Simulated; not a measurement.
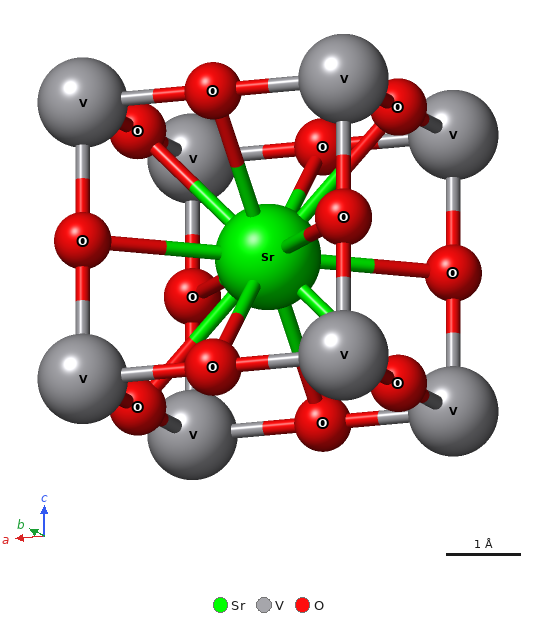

Fig. 1: The structure (ball-and-stick view of the cell of the calculation, seen at an oblique angle).

Single-point calculation of SrVO3

System: SrVO3 (Pm-3m, 5 atoms in the cell).
Method: DFT r2SCAN, scalar-relativistic, plane waves, PAW, spin-polarised.

The structure derives from an entry of the Crystallography Open Database. Figures and captions count atoms from 1; the log counts them from 0 in places.

### Output
```
Engine: dft, x86_64-unknown-linux-gnu
Pseudopotentials: kind: paw
Pseudopotential: Sr, paw, valence charge 10, recommended cutoff 500 eV (meta_gga), Sr.paw
Pseudopotential: V, paw, valence charge 13, recommended cutoff 500 eV (meta_gga), V.paw
Pseudopotential: O, paw, valence charge 6, recommended cutoff 500 eV (meta_gga), O.paw
Functional definition: r2SCAN
  parameter k0 = 0.174
  parameter k1 = 0.065
  parameter a1 = 4.9479
  exchange = r2scan_x(k0 = k0, k1 = k1, a1 = a1)
  correlation = r2scan_c
Crystal: 5 atoms, lattice volume = 57.773 Å³
Basis set: ecut = 500 eV, 1419 PW (Γ), exchange–correlation on 120×120×120 points (64 copies of the dense FFT grid, shifted against one another)
Bands: 26, of which v1, the nominal top of the filled ones, is band 21 counted from 1 (20 counted from 0)
Symmetry: 48 space group operations
Space group: Pm-3m (ITA 221), of the structure as read, at distance tolerance 3.9e-5 Å
Magnetic group: BNS 221.92 (UNI 1594), of the structure as read, at distance tolerance 3.9e-5 Å
k-points: 35 of 512
Non-local potential: Sr, projectors of the file, l = 0: 3, l = 1: 2, l = 2: 2
Non-local potential: V, projectors of the file, l = 0: 3, l = 1: 2, l = 2: 3, l = 3: 1
Non-local potential: O, projectors of the file, l = 0: 2, l = 1: 2, l = 2: 1
PAW form: soft (Blöchl's): semilocal exchange-correlation on the pseudo side does not see the compensation charge
PAW frozen core: Sr, regenerated for the run's functional (the file was generated under x = pbe(κ = 0.804, μ = 0.2195149727645171), c = pbe(β = 0.06672455060314922))
PAW frozen core: V, regenerated for the run's functional (the file was generated under x = pbe(κ = 0.804, μ = 0.2195149727645171), c = pbe(β = 0.06672455060314922))
PAW frozen core: O, regenerated for the run's functional (the file was generated under x = pbe(κ = 0.804, μ = 0.2195149727645171), c = pbe(β = 0.06672455060314922))
PAW one-centre angular grid: Sr, 302 points (default); XC on 160 Gauss nodes
PAW one-centre angular grid: V, 590 points (default); XC on 160 Gauss nodes
PAW one-centre angular grid: O, 302 points (default); XC on 160 Gauss nodes
Initial density: superposition of atomic densities (chi_scale 0.1, normalization cell, long waves kept (reshape's long-wave potential 0.00 eV rms))
Starting moments: Σ|m| = 0.9 μB on 1 of 5 sites
Initial wavefunctions: pseudopotential atomic-orbital guess
Functional: x = r2scan, c = r2scan; τ floored in thin density (d = 2e-4 eV/Å³)
SCF iter   1: F=—  HF=-8185.759891 eV  |F-HF|=—  |Δ(HF+E_count)|=         —  Δρ=3.00e-2 (↑2.83e-2 ↓3.00e-2)  dr2=1.94e0  dr2_τ=7.21e-2  dr2_m=2.15e-2  M=0.843 μB ∫|m|=0.893 μB  β_m=1.00  ethr=3.10e-3  ⟨swp⟩=7.6  Hψ=8848  notcnv=0
Mixer restart at iter 1: flushing history
preconditioner: auto → Kerker (q_TF=auto, 2.577 Å⁻¹)  [metal: Δε(μ)=0.069 eV  Ē_g=13.642 eV  σ=0.050 eV  W_gap=0.49  n_scr=18 (ndim 8)  ℏωp=27.2 eV  f_vac=0.000  D(μ)=2.45/eV (n_scr^D=18)]
spin=Collinear: Kerker preconditioning applied to the charge; magnetization (m = ρ↑ − ρ↓) channel mixes plain (no charge-response kernel on spin).
SCF iter   2: F=—  HF=-8185.496256 eV  |F-HF|=—  |Δ(HF+E_count)|=   2.64e-1  Δρ=2.18e-2 (↑1.90e-2 ↓2.18e-2)  dr2=9.32e-1  dr2_τ=7.95e-3  dr2_m=8.43e-3  M=0.922 μB ∫|m|=0.963 μB  β_m=1.00  ethr=3.10e-3  ⟨swp⟩=2.0  Hψ=2711  notcnv=0  defer=88  κ⁻¹=1.0e0(r=1)
SCF iter   3: F=—  HF=-8185.211741 eV  |F-HF|=—  |Δ(HF+E_count)|=   2.85e-1  Δρ=1.18e-2 (↑1.18e-2 ↓1.12e-2)  dr2=2.56e-1  dr2_τ=4.62e-3  dr2_m=4.31e-4  M=0.981 μB ∫|m|=1.051 μB  β_m=1.00  ethr=2.27e-3  ⟨swp⟩=2.5  Hψ=2688  notcnv=0  defer=87  κ⁻¹=1.0e-1(r=2)
SCF iter   4: F=—  HF=-8185.280813 eV  |F-HF|=—  |Δ(HF+E_count)|=         —  Δρ=8.82e-3 (↑8.82e-3 ↓6.96e-3)  dr2=1.27e-1  dr2_τ=1.73e-3  dr2_m=2.40e-3  M=1.000 μB ∫|m|=1.148 μB  β_m=1.00  ethr=6.23e-4  ⟨swp⟩=2.2  Hψ=2402  notcnv=0  defer=87
Mixer restart at iter 4: flushing history
SCF iter   5: F=—  HF=-8185.299468 eV  |F-HF|=—  |Δ(HF+E_count)|=   1.87e-2  Δρ=6.03e-3 (↑6.03e-3 ↓5.69e-3)  dr2=7.97e-2  dr2_τ=9.24e-4  dr2_m=1.26e-4  M=1.000 μB ∫|m|=1.169 μB  β_m=1.00  ethr=3.09e-4  ⟨swp⟩=2.0  Hψ=2136  notcnv=0  defer=87  κ⁻¹=1.0e0(r=1)
SCF iter   6: F=—  HF=-8185.320165 eV  |F-HF|=—  |Δ(HF+E_count)|=   2.07e-2  Δρ=2.32e-3 (↑2.32e-3 ↓2.07e-3)  dr2=9.46e-3  dr2_τ=1.30e-4  dr2_m=3.14e-4  M=1.000 μB ∫|m|=1.197 μB  β_m=1.00  ethr=1.94e-4  ⟨swp⟩=2.2  Hψ=3537  notcnv=0  defer=86  κ⁻¹=1.7e-2(r=2)
SCF iter   7: F=—  HF=-8185.318244 eV  |F-HF|=—  |Δ(HF+E_count)|=   1.92e-3  Δρ=1.37e-3 (↑1.37e-3 ↓1.32e-3)  dr2=2.45e-3  dr2_τ=7.69e-5  dr2_m=7.16e-6  M=1.000 μB ∫|m|=1.187 μB  β_m=1.00  ethr=2.31e-5  ⟨swp⟩=2.3  Hψ=2906  notcnv=0  defer=81  κ⁻¹=5.3e-3(r=3)
SCF iter   8: F=—  HF=-8185.319091 eV  |F-HF|=—  |Δ(HF+E_count)|=   8.47e-4  Δρ=6.32e-4 (↑5.65e-4 ↓6.32e-4)  dr2=3.88e-4  dr2_τ=1.85e-5  dr2_m=7.83e-6  M=1.000 μB ∫|m|=1.183 μB  β_m=1.00  ethr=5.97e-6  ⟨swp⟩=2.0  Hψ=3061  notcnv=0  defer=82  κ⁻¹=1.9e-3(r=4)
SCF iter   9: F=—  HF=-8185.319885 eV  |F-HF|=—  |Δ(HF+E_count)|=   7.94e-4  Δρ=2.65e-4 (↑2.65e-4 ↓2.37e-4)  dr2=9.76e-5  dr2_τ=2.89e-6  dr2_m=1.33e-6  M=1.000 μB ∫|m|=1.183 μB  β_m=1.00  ethr=9.47e-7  ⟨swp⟩=2.0  Hψ=3546  notcnv=0  defer=82  κ⁻¹=3.7e-4(r=5)
SCF iter  10: F=—  HF=-8185.319964 eV  |F-HF|=—  |Δ(HF+E_count)|=   7.90e-5  Δρ=1.64e-4 (↑1.59e-4 ↓1.64e-4)  dr2=5.86e-5  dr2_τ=9.82e-7  dr2_m=1.66e-8  M=1.000 μB ∫|m|=1.183 μB  β_m=1.00  ethr=2.38e-7  ⟨swp⟩=1.5  Hψ=2142  notcnv=0  defer=82  κ⁻¹=7.7e-5(r=6)
SCF iter  11: F=—  HF=-8185.319966 eV  |F-HF|=—  |Δ(HF+E_count)|=   2.38e-6  Δρ=5.01e-5 (↑5.01e-5 ↓3.78e-5)  dr2=2.50e-6  dr2_τ=1.12e-7  dr2_m=2.64e-7  M=1.000 μB ∫|m|=1.184 μB  β_m=1.00  ethr=1.43e-7  ⟨swp⟩=2.1  Hψ=2909  notcnv=0  defer=82  κ⁻¹=9.5e-6(r=7)
SCF iter  12: F=—  HF=-8185.319969 eV  |F-HF|=—  |Δ(HF+E_count)|=   2.91e-6  Δρ=3.38e-5 (↑3.38e-5 ↓3.36e-5)  dr2=1.64e-6  dr2_τ=3.83e-8  dr2_m=1.59e-9  M=1.000 μB ∫|m|=1.184 μB  β_m=1.00  ethr=6.11e-9  ⟨swp⟩=2.7  Hψ=3111  notcnv=0  defer=82  κ⁻¹=1.9e-6(r=8)
SCF iter  13: F=—  HF=-8185.319971 eV  |F-HF|=—  |Δ(HF+E_count)|=   1.58e-6  Δρ=2.15e-5 (↑2.15e-5 ↓2.02e-5)  dr2=6.13e-7  dr2_τ=1.45e-8  dr2_m=1.56e-8  M=1.000 μB ∫|m|=1.184 μB  β_m=1.00  ethr=3.99e-9  ⟨swp⟩=1.9  Hψ=2490  notcnv=0  defer=82  κ⁻¹=1.6e-6(r=8)
SCF iter  14: F=—  HF=-8185.319971 eV  |F-HF|=—  |Δ(HF+E_count)|=   5.19e-7  Δρ=6.60e-6 (↑6.60e-6 ↓5.77e-6)  dr2=3.96e-8  dr2_τ=2.13e-9  dr2_m=4.78e-9  M=1.000 μB ∫|m|=1.184 μB  β_m=1.00  ethr=1.49e-9  ⟨swp⟩=2.5  Hψ=3388  notcnv=0  defer=82  κ⁻¹=3.6e-6(r=8)
SCF iter  15: F=—  HF=-8185.319971 eV  |F-HF|=—  |Δ(HF+E_count)|=   9.84e-9  Δρ=3.58e-6 (↑3.58e-6 ↓3.46e-6)  dr2=1.25e-8  dr2_τ=5.08e-10  dr2_m=4.41e-11  M=1.000 μB ∫|m|=1.184 μB  β_m=1.00  ethr=9.65e-11  ⟨swp⟩=2.5  Hψ=3282  notcnv=0  defer=82  κ⁻¹=9.1e-7(r=8)
SCF iter  16: F=-8185.319971 eV  HF=-8185.319971 eV  |F-HF|=1.32e-9  |Δ(HF+E_count)|=   1.13e-8  Δρ=3.27e-6 (↑3.27e-6 ↓2.28e-6)  dr2=1.40e-8  dr2_τ=2.67e-10  dr2_m=1.77e-10  M=1.000 μB ∫|m|=1.184 μB  ethr=3.05e-11  ⟨swp⟩=7.6  Hψ=6809  notcnv=0
SCF 1 converged in 16 iterations: F = -8185.319971 eV  dr2 = 1.40e-8
  greatest PAW one-centre occupation: 1.000 electrons in one spin orbital (limit 2), on the V atom at site 1 (counted from 0), in its partial waves of l = 0
```

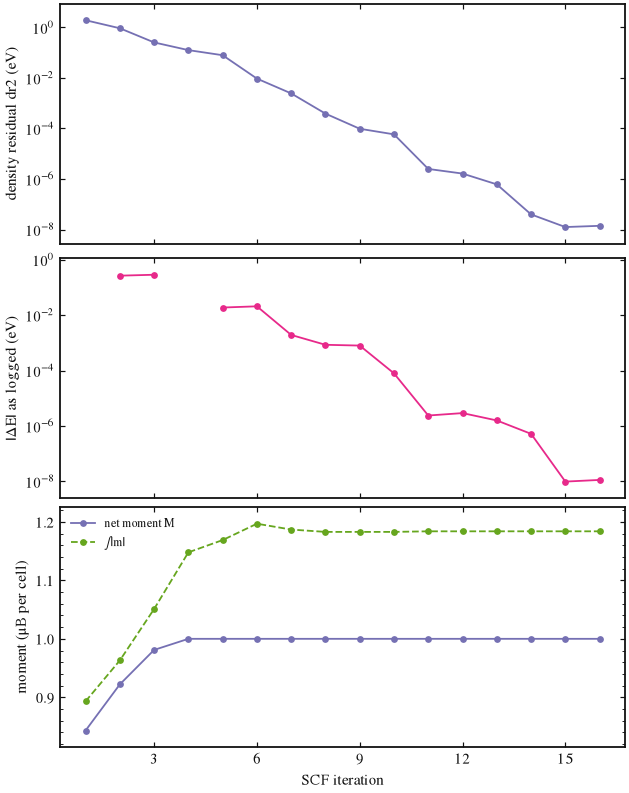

Fig. 2: Convergence of the self-consistent field: density residual dr2, size of the energy change and magnetic moment against the SCF iteration. The residual falls almost steadily, with no more than small rises. The net moment goes from 0.8 to 1.0 μB per cell.

```
the search or the solves at the SCF's close seem to have found levels that the self-consistency loop had missed (the run counts 1). By its estimate they hold under 1e-12 electrons; where the run keeps them, the occupations were computed again with them
this state was not tested for a lower state beside it, because the mixer in use, unlike msr1, does not test its closes by its own steps (another_mixer; see scf.mixing.algorithm and scf.lower_state_search)
SCF converged after 16 iterations
Magnetization: 1.0000 μB (21.0000 up, 20.0000 down)
Absolute magnetization: 1.1833 μB (∫|ρ↑−ρ↓|, with the PAW one-centre terms)
Spin contamination: 0.0248 ħ² per cell (⟨S²⟩ above its minimum at these occupations)
Per-site moments (μB) at R_I (Å): [(0.0002133147745231879, 1.127585154914922), (0.831843941083942, 0.797323109405625), (-0.02606801345915416, 0.797323109405625), (-0.026068013459154632, 0.797323109405625), (-0.026068013459154278, 0.797323109405625)]
Free energy (F): -8185.319971 eV
Harris-Foulkes:  -8185.319971 eV  (|F-HF|=1.32e-9)
Internal energy: -8185.319221 eV  (E = F + TS)
E sigma→0 (E₀):  -8185.319596 eV
Entropy (-TS):   -0.000750 eV (-0.150 meV/atom)
Fermi energy:    11.840829 eV
--- Per-component energies (eV) ---
  E_band       = -269.767826
  E_kinetic    = 1112.542597
  E_local      = -2665.293892  (includes V_loc(G=0)·N_el)
  E_nonlocal   = 292.795825
  E_hartree    = 990.955698
  E_xc         = -513.559065
  E_vxc        = -682.942401  (∫ρ·V_xc dr)
  E_paw        = -4313.232179  (= ΣΔE_a)
  E_vpaw       = -350.769644  (= ΣTr[D̂ρ^β])
  E_aug_tail   = 0.003532  (compensation charges beyond the density's cutoff)
  E_vtau       = 41.980903  (kinetic-family band-sum trace: ∫τ·v_τ [+ j·A + Jᵃ·Aᵃ] dr)
  E_ewald      = -3089.024097
  E_core_change = -0.507640  (= ΣΔE_core)
  E_smearing   = -0.000750  (= −TS)
  E_closure    = -0.000000  (closes the sum)
  Σ components = -8185.319971   (vs F -8185.319971, Δ=0.00e0)
--- Forces (eV/Å), atoms counted from 1 ---
  atom   1  Sr     0.00000000     0.00000000     0.00000000
  atom   2  V     -0.00000000     0.00000000    -0.00000000
  atom   3  O      0.00000000    -0.00000000     0.00000000
  atom   4  O      0.00000000    -0.00000000     0.00000000
  atom   5  O      0.00000000     0.00000000    -0.00000000
  max |Σ_I F_I| component: 3.46e-29 eV/Å
--- Stress (GPa, compression-positive) ---
       -3.741006       0.000000       0.000000
        0.000000      -3.741006       0.000000
        0.000000       0.000000      -3.741006
  P = ⅓ Tr σ = -3.7410 GPa (-37.410 kbar)
--- Band table (eV; the first three rows and the last of 70) ---
  k-point 0 ↑: bands = ["-57.1728", "-29.8403", "-29.8403", "-29.8403", "-23.6693", "-8.7536", "-7.6011", "-7.6011", "-5.0565", "-5.0565", "-5.0565", "6.6664", "6.6664", "6.6664", "8.6787", "8.6787", "8.6787", "9.5226", "9.5226", "9.5226", "10.3959", "10.3959", "10.3959", "13.1316", "13.1316", "16.0558"]
  k-point 1 ↑: bands = ["-57.1727", "-29.8449", "-29.8401", "-29.8401", "-23.6650", "-8.7463", "-7.6182", "-7.5955", "-5.0480", "-5.0480", "-4.9693", "6.4419", "6.6590", "6.6590", "8.3861", "8.3861", "8.5447", "9.0210", "9.3657", "9.3657", "10.4079", "10.8570", "10.8570", "13.1340", "13.6616", "16.3229"]
  k-point 2 ↑: bands = ["-57.1725", "-29.8559", "-29.8395", "-29.8395", "-23.6547", "-8.7628", "-7.6008", "-7.5816", "-5.0275", "-5.0275", "-4.7774", "5.8937", "6.6492", "6.6492", "7.8395", "7.8395", "8.1830", "8.2483", "9.2116", "9.2116", "10.4373", "11.5879", "11.5879", "13.1386", "14.5806", "17.0251"]
  k-point 34 ↓: bands = ["-55.7749", "-28.4829", "-28.4829", "-28.4829", "-23.5984", "-7.4609", "-7.4609", "-7.4609", "-5.3416", "-5.3416", "-5.3416", "4.7338", "5.4505", "5.4505", "6.1179", "6.1179", "6.1179", "9.8616", "9.8616", "9.8616", "14.4275", "14.4275", "14.4275", "17.8187", "17.8187", "17.8187"]
--- Löwdin populations: 5 sites ---
  site symbol       q [e]    m [muB]
     0     Sr      8.2439    -0.0003
     1      V     11.7022     1.1047
     2      O      6.9156    -0.0383
     3      O      6.9156    -0.0383
     4      O      6.9156    -0.0383
  spilling = 0.007488 (of n_electrons = 41.000000)
```

### File populations.tsv
```
# site	symbol	l	j	q_up	q_dn
# orbitals = lowdin
# n_electrons = 41.000000
# spilling = 0.007488
0	Sr	0_4S	-	0.978990	0.978662
0	Sr	0_5S	-	0.154045	0.154583
0	Sr	1_4P	-	2.988751	2.988834
1	V	0_3S	-	0.992320	0.992396
1	V	0_4S	-	0.211147	0.205018
1	V	1_3P	-	2.993945	2.994231
1	V	2_3D	-	2.206079	1.107112
2	O	0_2S	-	0.901897	0.902663
2	O	1_2P	-	2.536750	2.574320
3	O	0_2S	-	0.901897	0.902663
3	O	1_2P	-	2.536750	2.574320
4	O	0_2S	-	0.901897	0.902663
4	O	1_2P	-	2.536750	2.574320
```

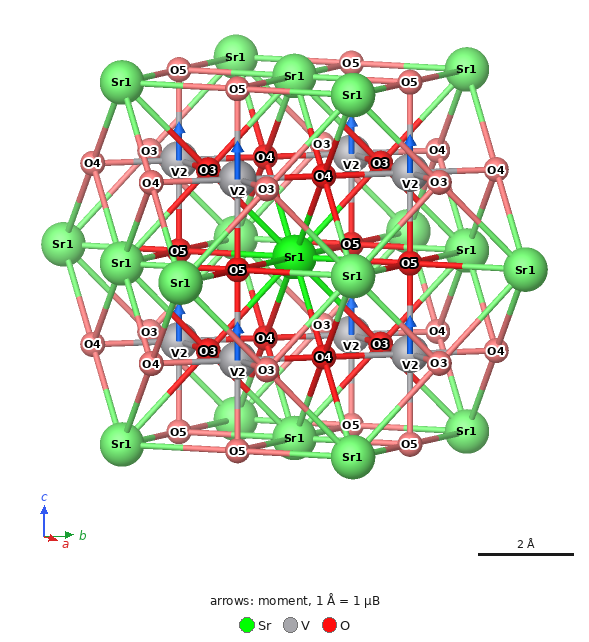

Fig. 3: Magnetic moments of the sites as blue arrows (ball-and-stick view of the cell of the calculation, seen slightly off an axis; neighbours outside the cell are drawn fainter; atoms are numbered from 1 in the order of the input); small moments hardly show. The run is collinear, so the axis drawn is arbitrary. Site moments: V2 (0.83 μB). They are counted near the atoms and needn't add up to the moment of the cell.

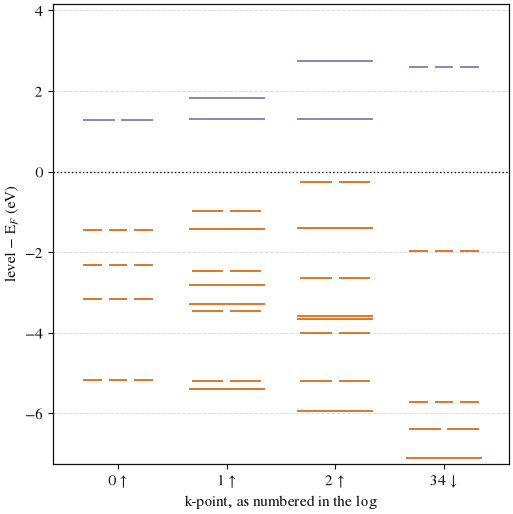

Fig. 4: Kohn–Sham levels near the Fermi level (dotted) at the few k-points that the log prints; levels within 0.02 eV of each other stand side by side. The system is metallic on the full mesh.

This output came from the following input.

### Input
```yaml
crystal:
  lattice:
    - [3.8658090153, 0.0, 0.0]
    - [0.0, 3.8658090153, 0.0]
    - [0.0, 0.0, 3.8658090153]
  atoms:
    - { symbol: Sr, position: [0.5, 0.5, 0.5] }
    - { symbol: V, position: [0.0, 0.0, 0.0], spin: 0.9 }
    - { symbol: O, position: [0.5, 0.0, 0.0] }
    - { symbol: O, position: [0.0, 0.5, 0.0] }
    - { symbol: O, position: [0.0, 0.0, 0.5] }
basis:
  ecutwfc: 500
  ecutrho_ratio: 4
kpoints:
  mp_grid: { grid: [8, 8, 8] }
hamiltonian:
  xc: r2scan
scf:
  occupations: { method: gaussian, width: 0.05 }
output:
  forces: true
  stress: true
  eigenvalues: true
  populations: true
magnetization:
  spin_polarized: true
```

Launched with:
```bash
dft run input.yaml --threads 4 --pin off --max-ram 10240MiB --backend cpu --events-out ev --progress --plain --runs-dir out
```

### Summary

| quantity | value |
| --- | --- |
| outcome | converged |
| space group (tolerance 0.01 Å) | Pm-3m (221) |
| electrons treated | 41 |
| free energy | −8185.3200 eV |
| Fermi energy | 11.841 eV |
| gap on the k-point mesh | none (metallic) |
| net moment of the cell | 1.00 μB |
| integrated absolute moment | 1.18 μB |
| pressure | −3.74 GPa |
| largest force (length of the vector) | under 0.001 eV/Å |
| hardware | 4 threads of Intel Xeon @ 2.50GHz (Skylake/Cascade Lake), 189 GiB of memory available, shared host |
| wall time | 18 s (CPU time 46 s) |
| peak memory | 0.59 GiB |

Warnings of the run: the state was not tested for a lower one.
